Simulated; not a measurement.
## Single-point calculation, with input and output: CH4NS

- system: CH4NS, multiplicity 2, SMILES [NH]CS
- method: UKS PBE0-D4/def2-TZVPP

The geometry is a minimum found at another level. The geometry comes from this level: PBE0-D4/def2-TZVP.

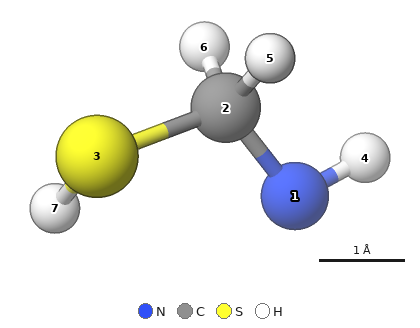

The input geometry (ball-and-stick view, seen at a tilt; atoms are numbered from 1 in the order of the input). Bond lengths as drawn: C–H 1.10 Å, C–N 1.42 Å, C–S 1.81 Å, H–N 1.03 Å and H–S 1.34 Å.

**The input**
```yaml
crystal:
  periodic: [false, false, false]
  atoms:
    - {symbol: N, position_ang: [-0.827755, -0.482235, -0.804500]}
    - {symbol: C, position_ang: [-0.014401, 0.346799, 0.014983]}
    - {symbol: S, position_ang: [1.663069, -0.283565, 0.268741]}
    - {symbol: H, position_ang: [-1.734531, -0.007290, -0.887221]}
    - {symbol: H, position_ang: [0.119416, 1.346294, -0.425562]}
    - {symbol: H, position_ang: [-0.495027, 0.517160, 0.989924]}
    - {symbol: H, position_ang: [1.289229, -1.437153, 0.843635]}
basis:
  gaussian: {orbitals: def2-TZVPP}
magnetization: {spin_polarized: true, initial_magnetization: 1}
hamiltonian: {xc: pbe0, dispersion: d4}
output: {orbitals: {seedname: orbitals}}
```

Run on 2 threads of Arm Neoverse V2, 95 GiB of memory available, shared host.

Launch command:
```bash
dft run in.yaml --threads 2 --pin off --events-out ev --progress --plain --max-ram 4352MiB
```

**Log**
```
Functional definition: PBE0
  name "PBE0"
  cite "Adamo & Barone, J. Chem. Phys. 110, 6158 (1999) doi:10.1063/1.478522"
  cite "Perdew, Burke & Ernzerhof, Phys. Rev. Lett. 77, 3865 (1996) doi:10.1103/PhysRevLett.77.3865"
  parent pbe
  parameter a = 0.25
  parameter kappa = 0.804
  parameter beta = 0.06672455060314922
  exchange = (1 - a)*pbe_x(kappa = kappa, mu = beta*pi^2/3) + a*exact_x
  correlation = pbe_c(beta = beta)
886 factors; their error is unknown
mean field evaluation 1: about -13405.0352 eV, gradient 5.0e1 eV
mean field evaluation 2: about -13272.5073 eV, gradient 1.3e2 eV
mean field evaluation 4: about -13417.0049 eV, gradient 2.4e1 eV
mean field evaluation 8: about -13420.1124 eV, gradient 5.2e-1 eV
mean field evaluation 16: about -13420.1202 eV, gradient 5.3e-3 eV
mean field -13420.12021983 eV, -493.1803215945 hartree, gradient 7.5e-5 eV, S^2 0.754535; 0 other end points of the search recorded, 0 dependent functions left out
reference -13420.12024289 eV, -493.1803224418 hartree; 17, 16 occupied and 143, 144 virtual orbitals, 886 factors
Total energy: -13420.20798198 eV, -493.1835467939 hartree
```

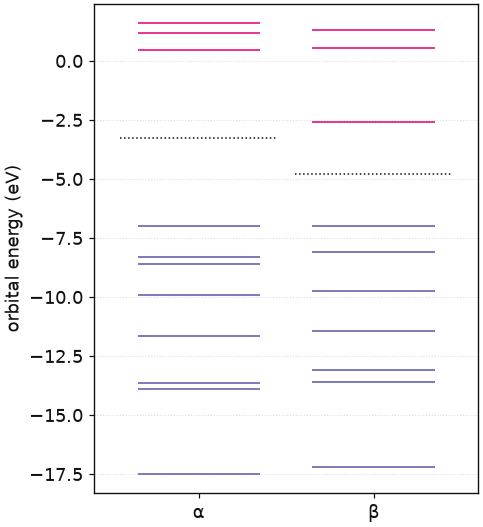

Orbital energies near the frontier for α and β spins; the dotted line parts filled from empty levels, and levels within 0.02 eV of each other stand side by side. α: highest filled −7.00 eV, lowest empty 0.48 eV, 7.48 eV apart; β: highest filled −7.01 eV, lowest empty −2.59 eV, 4.42 eV apart.

**Key numbers**

```tsv
quantity	value
outcome	converged
total energy	−13420.2080 eV
mean-field energy	−13420.1202 eV
dispersion energy	−0.0877 eV
⟨S²⟩	0.755
SCF solution under orbital rotations	stable
HOMO (either spin)	−7.00 eV
LUMO (either spin)	−2.59 eV
wall time	3.6 s (CPU time 6.8 s)
peak memory	0.34 GiB
```
